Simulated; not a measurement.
# CH4O3W (charge +1): single-point calculation

CH4O3W (W(CH)(OH)3), charge +1, multiplicity 2, computed with UKS r2SCAN-D4/def2-TZVP.

The geometry comes from this level: PBE0-D4/def2-SVP.

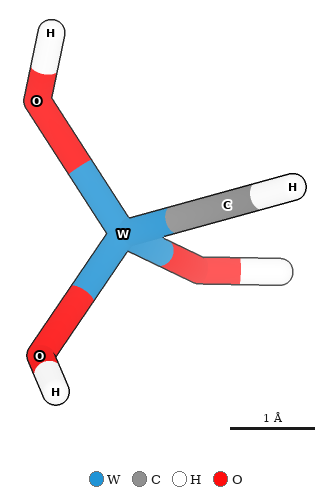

Fig. 1: The structure (stick view, seen at a tilt). Sticks mark near contacts. Bond lengths as drawn: C–H 1.09 Å, C–W 1.75 Å, H–O 0.96 Å and O–W 1.89 Å.

Input file
```yaml
crystal:
  periodic: [false, false, false]
  atoms:
    - {symbol: W, position_ang: [-0.005919, -0.001585, -0.370851]}
    - {symbol: C, position_ang: [0.021856, 0.005803, 1.374258]}
    - {symbol: H, position_ang: [0.039259, 0.010453, 2.466862]}
    - {symbol: O, position_ang: [1.756397, 0.431239, -0.913764]}
    - {symbol: H, position_ang: [2.487734, 0.611173, -0.315291]}
    - {symbol: O, position_ang: [-1.276045, 1.312379, -0.869052]}
    - {symbol: H, position_ang: [-1.780446, 1.851194, -0.252075]}
    - {symbol: O, position_ang: [-0.522589, -1.754665, -0.868407]}
    - {symbol: H, position_ang: [-0.720236, -2.465989, -0.251680]}
basis:
  gaussian: {orbitals: def2-TZVP, initial_orbitals: start.molden}
total_charge: 1
magnetization: {spin_polarized: true, initial_magnetization: 1}
hamiltonian: {xc: r2scan, dispersion: d4}
scf: {omitted_lower_state_checks: [starts]}
output: {orbitals: {seedname: orbitals}}
```

Run on 4 threads of Intel Xeon, 63 GiB of memory available, shared host.

Launch command:
```bash
dft run in.yaml --threads 4 --pin off --events-out ev --progress --plain --max-ram 3916MiB
```

What the program printed
```
Functional definition: r2SCAN
  name "r2SCAN"
  cite "Furness, Kaplan, Ning, Perdew & Sun, J. Phys. Chem. Lett. 11, 8208 (2020) doi:10.1021/acs.jpclett.0c02405"
  cite "Furness, Kaplan, Ning, Perdew & Sun, J. Phys. Chem. Lett. 11, 9248 (2020) doi:10.1021/acs.jpclett.0c03077"
  parent r2scan
  parameter k0 = 0.174
  parameter k1 = 0.065
  parameter a1 = 4.9479
  exchange = r2scan_x(k0 = k0, k1 = k1, a1 = a1)
  correlation = r2scan_c
these checks for a lower state are left out or cut short: starts
1133 factors; their error is unknown
mean field evaluation 1: about -9063.5098 eV, gradient 3.9e0 eV
mean field evaluation 2: about -9063.5725 eV, gradient 6.5e-2 eV
mean field evaluation 4: about -9063.5569 eV, gradient 4.9e-4 eV
mean field evaluation 8: about -9063.5568 eV, gradient 8.4e-2 eV
mean field evaluation 16: about -9063.5569 eV, gradient 7.5e-5 eV
mean field evaluation 32: about -9063.5569 eV, gradient 2.7e-4 eV
mean field -9063.55687696 eV, -333.0795717289 hartree, gradient 1.9e-6 eV, S^2 0.755460; 0 other end points of the search recorded, 0 dependent functions left out
reference -9063.55688902 eV, -333.0795721718 hartree; 24, 23 occupied and 164, 165 virtual orbitals, 1133 factors
Total energy: -9063.59691393 eV, -333.0810430602 hartree
Checks for a lower state left out: starts
```

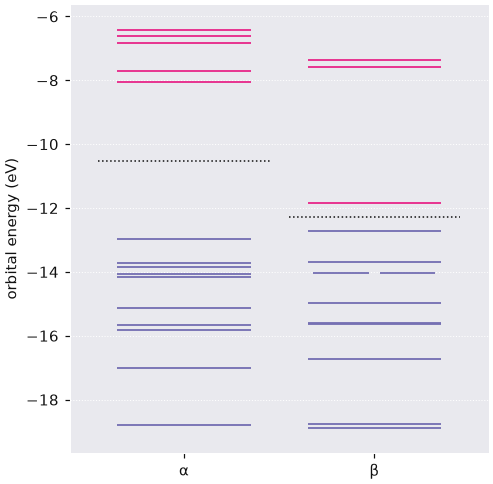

Fig. 2: Orbital energies near the frontier for α and β spins; the dotted line parts filled from empty levels, and levels within 0.02 eV of each other stand side by side. α: highest filled −12.97 eV, lowest empty −8.06 eV, 4.91 eV apart; β: highest filled −12.73 eV, lowest empty −11.85 eV, 0.88 eV apart.

Summary

| quantity | value |
| --- | --- |
| outcome | converged |
| total energy | −9063.5969 eV |
| mean-field energy | −9063.5569 eV |
| dispersion energy | −0.0400 eV |
| ⟨S²⟩ | 0.755 |
| SCF solution under orbital rotations | stable |
| HOMO (either spin) | −12.73 eV |
| LUMO (either spin) | −11.85 eV |
| wall time | 28 s (CPU time 1.8 min) |
| peak memory | 0.55 GiB |
